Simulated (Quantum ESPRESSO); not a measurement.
**How volume moves the moments of CrTe**

How does volume change the magnetic state of CrTe?

Calculated with Quantum ESPRESSO 7.5; PBE with U = 3.5 eV on Cr d (ortho-atomic projectors); plane waves with GBRV 1.5 PBE potentials, no spin-orbit coupling.

## Step 1: The structure

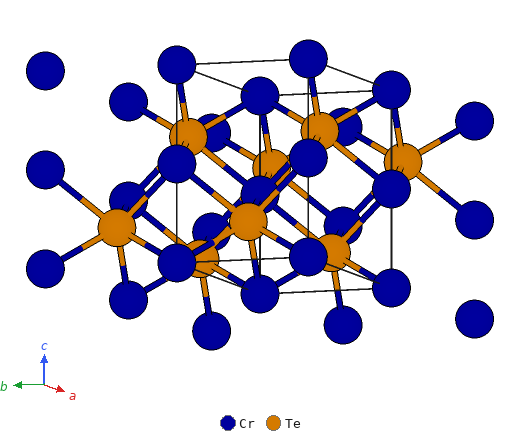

Start, viewed from a free direction; chromium blue, tellurium orange. 2×2×1 cells are drawn. Bonds to atoms that aren't drawn are left out. Some periodic images of atoms are drawn too.

The cell comes from the Crystallography Open Database.

## Step 2: Volume 0.92, ferro ++

All lengths scale alike; the factor is that of the volume. Atoms keep their fractional places. Seeded atoms are those given a starting moment.

The input, pw.in:

```
&CONTROL
  calculation = 'scf'
  prefix = 'pwscf'
  outdir = './tmp'
  pseudo_dir = './pseudo'
  disk_io = 'nowf'
  tprnfor = .true.
  tstress = .true.
/
&SYSTEM
  ibrav = 0
  celldm(1) = 8
  nat = 4
  ntyp = 2
  ecutwfc = 40
  ecutrho = 280
  nbnd = 31
  occupations = 'smearing'
  smearing = 'fd'
  degauss = 0.00367493
  nspin = 2
  starting_magnetization(1) = 0.2143
  starting_magnetization(2) = 0
/
&ELECTRONS
  conv_thr = 8d-09
  electron_maxstep = 150
  mixing_beta = 0.3
/
ATOMIC_SPECIES
Cr     51.9961 cr_pbe_v1.5.uspp.F.UPF
Te    127.6000 te_pbe_v1.uspp.F.UPF
CELL_PARAMETERS alat
   0.9145981812437    0.0000000000000    0.0000000000000
  -0.4572990906219    0.7920652592182    0.0000000000000
   0.0000000000000    0.0000000000000    1.4269201968614
ATOMIC_POSITIONS crystal
Cr      0.0000000000    0.0000000000    0.0000000000
Cr      0.0000000000    0.0000000000    0.5000000000
Te      0.3333333333    0.6666666667    0.2500000000
Te      0.6666666667    0.3333333333    0.7500000000
K_POINTS automatic
6 6 6 0 0 0
HUBBARD {ortho-atomic}
U Cr-3d 3.5000
```

On the command line:

```
$ OMP_NUM_THREADS=1 mpirun -n 2 pw.x -nk 2 -in pw.in > pw.out
```

Log:

```text
Program PWSCF v.7.5 starts

     Message from routine setup:
     using ibrav=0 with symmetry is DISCOURAGED, use correct ibrav instead

     K-points division:     npool     =       2
     Subspace diagonalization in iterative solution of the eigenvalue problem:

     bravais-lattice index     =            0
     lattice parameter (alat)  =       8.0000  a.u.
     unit-cell volume          =     529.2501 (a.u.)^3
     number of atoms/cell      =            4
     number of atomic types    =            2
     number of electrons       =        40.00
     number of Kohn-Sham states=           31
     kinetic-energy cutoff     =      40.0000  Ry
     charge density cutoff     =     280.0000  Ry
     scf convergence threshold =      8.0E-09
     mixing beta               =       0.3000
     number of iterations used =            8  plain     mixing
     Exchange-correlation= SLA  PW   PBE  PBE
                           (   1   4   3   4   0   0   0)
     Hubbard projectors: ortho-atomic
     Hubbard parameters of DFT+U (Dudarev formulation) in eV:
     U(Cr-3d) =  3.5000

     Internal variables: lda_plus_u =T, lda_plus_u_kind = 0

     Internal variables: orbital_resolved =F, hub_pot_fix =F, apply_U = F

     celldm(1)=   8.000000  celldm(2)=   0.000000  celldm(3)=   0.000000
     celldm(4)=   0.000000  celldm(5)=   0.000000  celldm(6)=   0.000000

     crystal axes: (cart. coord. in units of alat)
               a(1) = (   0.914598   0.000000   0.000000 )
               a(2) = (  -0.457299   0.792065   0.000000 )
               a(3) = (   0.000000   0.000000   1.426920 )

     reciprocal axes: (cart. coord. in units 2 pi/alat)
               b(1) = (  1.093376  0.631261 -0.000000 )
               b(2) = (  0.000000  1.262522  0.000000 )
               b(3) = (  0.000000 -0.000000  0.700810 )

     PseudoPot. # 1 for Cr read from file:
     cr_pbe_v1.5.uspp.F.UPF
     Pseudo is Ultrasoft + core correction, Zval = 14.0

     PseudoPot. # 2 for Te read from file:
     te_pbe_v1.uspp.F.UPF
     Pseudo is Ultrasoft + core correction, Zval =  6.0

     atomic species   valence    mass     pseudopotential
     Cr               14.00    51.99610     Cr( 1.00)
     Te                6.00   127.60000     Te( 1.00)

     Starting magnetic structure
     atomic species   magnetization
     Cr              0.214
     Te              0.000

     24 Sym. Ops., with inversion, found (12 have fractional translation)

   Cartesian axes

     site n.     atom                  positions (alat units)
         1        Cr     tau(   1) = (   0.0000000   0.0000000   0.0000000  )
         2        Cr     tau(   2) = (   0.0000000   0.0000000   0.7134601  )
         3        Te     tau(   3) = (  -0.0000000   0.5280435   0.3567300  )
         4        Te     tau(   4) = (   0.4572991   0.2640218   1.0701901  )

     number of k points=    28  Fermi-Dirac smearing, width (Ry)=  0.0037
                       cart. coord. in units 2pi/alat
        k(    1) = (   0.0000000   0.0000000   0.0000000), wk =   0.0046296
        k(    2) = (   0.0000000   0.0000000   0.1168017), wk =   0.0092593
        k(    3) = (   0.0000000   0.0000000   0.2336033), wk =   0.0092593
        k(    4) = (   0.0000000   0.0000000  -0.3504050), wk =   0.0046296
        k(    5) = (   0.0000000   0.2104204   0.0000000), wk =   0.0277778
        [... 23 further k-points ...]

     Dense  grid:    41995 G-vectors     FFT dimensions: (  40,  40,  64)

     Smooth grid:    18063 G-vectors     FFT dimensions: (  30,  30,  48)

     Check: negative core charge=   -0.000002
     Generating pointlists ...
     new r_m :   0.2629 (alat units)  2.1029 (a.u.) for type    1
     new r_m :   0.2629 (alat units)  2.1029 (a.u.) for type    2

     Initial potential from superposition of free atoms

     starting charge      37.9995, renormalised to      40.0000

     negative rho (up, down):  2.114E-03 1.363E-03

     STARTING HUBBARD OCCUPATIONS:

     =================== HUBBARD OCCUPATIONS ===================
     ------------------------ ATOM    1 ------------------------
     Tr[ns(  1)] (up, down, total) =   3.40000  0.00000  3.40000
     Atomic magnetic moment for atom   1 =   3.40000
     [... lines left out ...]
     ------------------------ ATOM    2 ------------------------
     Tr[ns(  2)] (up, down, total) =   3.40000  0.00000  3.40000
     Atomic magnetic moment for atom   2 =   3.40000
     [... lines left out ...]
     Number of occupied Hubbard levels =    6.8000

     Atomic wfc used for Hubbard projectors are orthogonalized

     Starting wfcs are   28 randomized atomic wfcs +    3 random wfcs

     Self-consistent Calculation

     iteration #  1     ecut=    40.00 Ry     beta= 0.30
     Davidson diagonalization with overlap
     ethr =  1.00E-02,  avg # of iterations =  5.8

     =================== HUBBARD OCCUPATIONS ===================
     ------------------------ ATOM    1 ------------------------
     Tr[ns(  1)] (up, down, total) =   3.59380  0.39059  3.98439
     Atomic magnetic moment for atom   1 =   3.20322
     [... lines left out ...]
     ------------------------ ATOM    2 ------------------------
     Tr[ns(  2)] (up, down, total) =   3.59380  0.39059  3.98439
     Atomic magnetic moment for atom   2 =   3.20322
     [... lines left out ...]
     Number of occupied Hubbard levels =    7.9688

     negative rho (up, down):  1.575E-03 2.162E-03

     total energy              =    -403.20446408 Ry
     estimated scf accuracy    <       1.65790943 Ry

     total magnetization       =     6.65 Bohr mag/cell
     absolute magnetization    =     6.83 Bohr mag/cell

     iteration #  2     ecut=    40.00 Ry     beta= 0.30
     Davidson diagonalization with overlap
     ethr =  4.14E-03,  avg # of iterations =  2.6

     negative rho (up, down):  8.606E-04 2.552E-03

     total energy              =    -403.63654079 Ry
     estimated scf accuracy    <       0.31275352 Ry

     total magnetization       =     7.55 Bohr mag/cell
     absolute magnetization    =     8.12 Bohr mag/cell

     [... further iterations left out ...]

     iteration # 11     ecut=    40.00 Ry     beta= 0.30
     Davidson diagonalization with overlap
     ethr =  6.82E-11,  avg # of iterations =  4.0

     negative rho (up, down):  0.000E+00 1.010E-02

     total energy              =    -403.71567259 Ry
     estimated scf accuracy    <       0.00000001 Ry

     total magnetization       =     7.98 Bohr mag/cell
     absolute magnetization    =     8.79 Bohr mag/cell

     iteration # 12     ecut=    40.00 Ry     beta= 0.30
     Davidson diagonalization with overlap
     ethr =  3.50E-11,  avg # of iterations =  2.0

     negative rho (up, down):  0.000E+00 1.010E-02

     Magnetic moment per site  (integrated on atomic sphere of radius R)
     atom   1 (R=0.263)  charge= 12.6041  magn=  3.7859
     atom   2 (R=0.263)  charge= 12.6041  magn=  3.7859
     atom   3 (R=0.263)  charge=  3.2964  magn= -0.1550
     atom   4 (R=0.263)  charge=  3.2964  magn= -0.1550

     End of self-consistent calculation

     =================== HUBBARD OCCUPATIONS ===================
     ------------------------ ATOM    1 ------------------------
     Tr[ns(  1)] (up, down, total) =   4.41735  0.28941  4.70676
     Atomic magnetic moment for atom   1 =   4.12794
     [... lines left out ...]
     ------------------------ ATOM    2 ------------------------
     Tr[ns(  2)] (up, down, total) =   4.41735  0.28941  4.70676
     Atomic magnetic moment for atom   2 =   4.12794
     [... lines left out ...]
     Number of occupied Hubbard levels =    9.4135

     [... lines left out ...]
     the Fermi energy is    12.5560 ev

!    total energy              =    -403.71567260 Ry
     estimated scf accuracy    <          8.5E-10 Ry
     smearing contrib. (-TS)   =      -0.00101050 Ry
     internal energy E=F+TS    =    -403.71466211 Ry

     The total energy is F=E-TS. E is the sum of the following terms:
     one-electron contribution =    -211.18979258 Ry
     hartree contribution      =     123.68489472 Ry
     xc contribution           =     -74.92514424 Ry
     ewald contribution        =    -241.47661984 Ry
     Hubbard energy            =       0.19199983 Ry

     total magnetization       =     7.98 Bohr mag/cell
     absolute magnetization    =     8.79 Bohr mag/cell

     convergence has been achieved in  12 iterations

     negative rho (up, down):  0.000E+00 1.010E-02

     Forces acting on atoms (cartesian axes, Ry/au):

     atom    1 type  1   force =     0.00000000    0.00000000    0.00000000
     atom    2 type  1   force =     0.00000000   -0.00000000    0.00000000
     atom    3 type  2   force =     0.00000000   -0.00000000   -0.00000000
     atom    4 type  2   force =     0.00000000    0.00000000    0.00000000

     Total force =     0.000000     Total SCF correction =     0.000000

     Computing stress (Cartesian axis) and pressure

     negative rho (up, down):  0.000E+00 1.010E-02
          total   stress  (Ry/bohr**3)                   (kbar)     P=      240.13
   0.00164663   0.00000000   0.00000000          242.23        0.00        0.00
   0.00000000   0.00164663   0.00000000            0.00      242.23        0.00
   0.00000000  -0.00000000   0.00160385            0.00       -0.00      235.93

=------------------------------------------------------------------------------=
   JOB DONE.
=------------------------------------------------------------------------------=
```

Run time: 1.9 min. Hardware: 2 MPI ranks of Intel Xeon at 2.50GHz (Skylake/Cascade Lake), shared host; peak memory 0.43 GiB; 3.5 min of CPU time.

Spin moment in the atom's sphere by atom:

```tsv
atom	spin moment in the atom's sphere (μB)
Cr1	3.79
Cr2	3.79
Te3	-0.15
Te4	-0.15
```

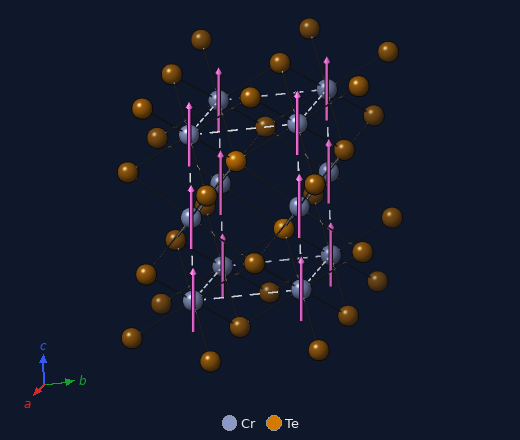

Spin moment in the atom's sphere as arrows, the longest 3.79 μB. Up and down stand for the sign. Arrows give size and sign along the axis of quantisation, drawn up and down the page. Some periodic images of atoms are drawn too.

Read from the output:

* smearing term TS: 0.01375 eV
* pressure: 24.01 GPa
* magnetization: 7.981 μB
* absolute magnetization: 8.788 μB
* final state: ferromagnetic

## Step 3: Volume 0.92, antiferro +-

Edit pw.in of step 2 so:

```diff
@@ -13,6 +13,6 @@
   nat = 4
-  ntyp = 2
+  ntyp = 3
   ecutwfc = 40
   ecutrho = 280
-  nbnd = 31
+  nbnd = 28
   occupations = 'smearing'
@@ -22,3 +22,4 @@
   starting_magnetization(1) = 0.2143
-  starting_magnetization(2) = 0
+  starting_magnetization(2) = -0.2143
+  starting_magnetization(3) = 0
 /
@@ -30,3 +31,4 @@
 ATOMIC_SPECIES
-Cr     51.9961 cr_pbe_v1.5.uspp.F.UPF
+Cr1    51.9961 cr_pbe_v1.5.uspp.F.UPF
+Cr2    51.9961 cr_pbe_v1.5.uspp.F.UPF
 Te    127.6000 te_pbe_v1.uspp.F.UPF
@@ -37,4 +39,4 @@
 ATOMIC_POSITIONS crystal
-Cr      0.0000000000    0.0000000000    0.0000000000
-Cr      0.0000000000    0.0000000000    0.5000000000
+Cr1     0.0000000000    0.0000000000    0.0000000000
+Cr2     0.0000000000    0.0000000000    0.5000000000
 Te      0.3333333333    0.6666666667    0.2500000000
@@ -44,2 +46,3 @@
 HUBBARD {ortho-atomic}
-U Cr-3d 3.5000
+U Cr1-3d 3.5000
+U Cr2-3d 3.5000
```

Log:

```text
     [... lines left out ...]
Program PWSCF v.7.5 starts
     [... lines left out ...]
     number of atoms/cell      =            4
     [... lines left out ...]
     number of electrons       =        40.00
     number of Kohn-Sham states=           28
     kinetic-energy cutoff     =      40.0000  Ry
     charge density cutoff     =     280.0000  Ry
     scf convergence threshold =      8.0E-09
     [... lines left out ...]
     12 Sym. Ops., with inversion, found
     [... lines left out ...]
     number of k points=    34  Fermi-Dirac smearing, width (Ry)=  0.0037
     [... lines left out ...]
     iteration # 14     ecut=    40.00 Ry     beta= 0.30
     [... lines left out ...]
     Magnetic moment per site  (integrated on atomic sphere of radius R)
     atom   1 (R=0.263)  charge= 12.5892  magn=  3.6769
     atom   2 (R=0.263)  charge= 12.5892  magn= -3.6771
     atom   3 (R=0.263)  charge=  3.2781  magn= -0.0000
     atom   4 (R=0.263)  charge=  3.2781  magn= -0.0000
     [... lines left out ...]
     Tr[ns(  1)] (up, down, total) =   4.35350  0.35674  4.71024
     [... lines left out ...]
     Tr[ns(  2)] (up, down, total) =   0.35665  4.35361  4.71026
     [... lines left out ...]
     the Fermi energy is    12.2569 ev
!    total energy              =    -403.68850094 Ry
     estimated scf accuracy    <          3.3E-09 Ry
     smearing contrib. (-TS)   =      -0.00189015 Ry
     [... lines left out ...]
     total magnetization       =    -0.00 Bohr mag/cell
     absolute magnetization    =     8.28 Bohr mag/cell
     convergence has been achieved in  14 iterations
     [... lines left out ...]
     Total force =     0.000019     Total SCF correction =     0.000027
     [... lines left out ...]
          total   stress  (Ry/bohr**3)                   (kbar)     P=      209.96
     [... lines left out ...]
```

Elapsed: 2.6 min, on 2 MPI ranks; peak memory 0.44 GiB.

Spin moment in the atom's sphere by atom:

```tsv
atom	spin moment in the atom's sphere (μB)
Cr1	3.68
Cr2	-3.68
Te3	0.00
Te4	0.00
```

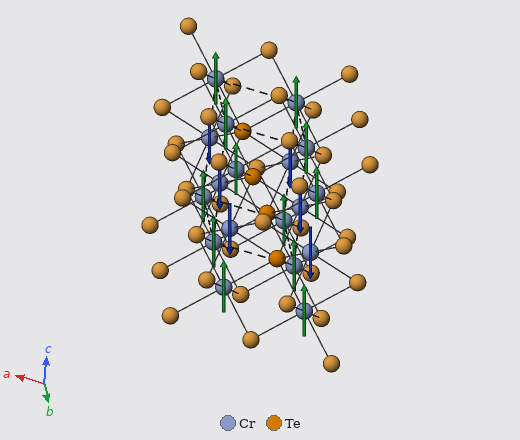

Spin moment in the atom's sphere as arrows, the longest 3.68 μB. Up and down stand for the sign. Arrows give size and sign along the axis of quantisation, drawn up and down the page. The two directions have two colours. 1×2×1 cells are drawn. Some periodic images of atoms are drawn too.

This step gave:

```
smearing term TS       : 0.02572 eV
pressure               : 21.00 GPa
magnetization          : 0 μB
absolute magnetization : 8.281 μB
final state            : antiferromagnetic
```

## Step 4: Volume 0.92, no spin polarisation

The input, pw.in:

```
&CONTROL
  calculation = 'scf'
  prefix = 'pwscf'
  outdir = './tmp'
  pseudo_dir = './pseudo'
  disk_io = 'nowf'
  tprnfor = .true.
  tstress = .true.
/
&SYSTEM
  ibrav = 0
  celldm(1) = 8
  nat = 4
  ntyp = 2
  ecutwfc = 40
  ecutrho = 280
  nbnd = 28
  occupations = 'smearing'
  smearing = 'fd'
  degauss = 0.00367493
/
&ELECTRONS
  conv_thr = 8d-09
  electron_maxstep = 150
  mixing_beta = 0.3
/
ATOMIC_SPECIES
Cr     51.9961 cr_pbe_v1.5.uspp.F.UPF
Te    127.6000 te_pbe_v1.uspp.F.UPF
CELL_PARAMETERS alat
   0.9145981812437    0.0000000000000    0.0000000000000
  -0.4572990906219    0.7920652592182    0.0000000000000
   0.0000000000000    0.0000000000000    1.4269201968614
ATOMIC_POSITIONS crystal
Cr      0.0000000000    0.0000000000    0.0000000000
Cr      0.0000000000    0.0000000000    0.5000000000
Te      0.3333333333    0.6666666667    0.2500000000
Te      0.6666666667    0.3333333333    0.7500000000
K_POINTS automatic
6 6 6 0 0 0
HUBBARD {ortho-atomic}
U Cr-3d 3.5000
```

Log:

```text
     [... lines left out ...]
Program PWSCF v.7.5 starts
     [... lines left out ...]
     number of atoms/cell      =            4
     [... lines left out ...]
     number of electrons       =        40.00
     number of Kohn-Sham states=           28
     kinetic-energy cutoff     =      40.0000  Ry
     charge density cutoff     =     280.0000  Ry
     scf convergence threshold =      8.0E-09
     [... lines left out ...]
     24 Sym. Ops., with inversion, found (12 have fractional translation)
     [... lines left out ...]
     number of k points=    28  Fermi-Dirac smearing, width (Ry)=  0.0037
     [... lines left out ...]
     iteration # 36     ecut=    40.00 Ry     beta= 0.30
     [... lines left out ...]
     Tr[ns(  1)] =   4.80301
     [... lines left out ...]
     Tr[ns(  2)] =   4.80301
     [... lines left out ...]
     the Fermi energy is    11.8324 ev
!    total energy              =    -403.34932833 Ry
     estimated scf accuracy    <          2.4E-09 Ry
     smearing contrib. (-TS)   =      -0.00031152 Ry
     [... lines left out ...]
     convergence has been achieved in  36 iterations
     [... lines left out ...]
     Total force =     0.000000     Total SCF correction =     0.000000
     [... lines left out ...]
          total   stress  (Ry/bohr**3)                   (kbar)     P=       89.20
     [... lines left out ...]
```

Elapsed: 1.9 min, on 2 MPI ranks; peak memory 0.37 GiB; 3.7 min of CPU time.

Numbers from this step:

```yaml
smearing_term_ts: 0.004238 eV
pressure: 8.920 GPa
final_state: non-magnetic (no spin polarisation)
```

(Part 1 of 2 ends here.)

[Logs and program files are shortened in this print: banners, set-up blocks, solver, clock and traceback lines can be left out without a mark of their own.]

[Logs are printed without paths, hosts, clocks, repeated set-up lines and the standing remarks that a program may print on its own settings, such as how far it seeks lower states.]

[Hosts, paths, dates, database ids (printed as entryN), source tags and the programs' standing remarks are cut or masked in the printed files.]

[Where a cell is said to come from a database of computed structures, the database is the Materials Project.]
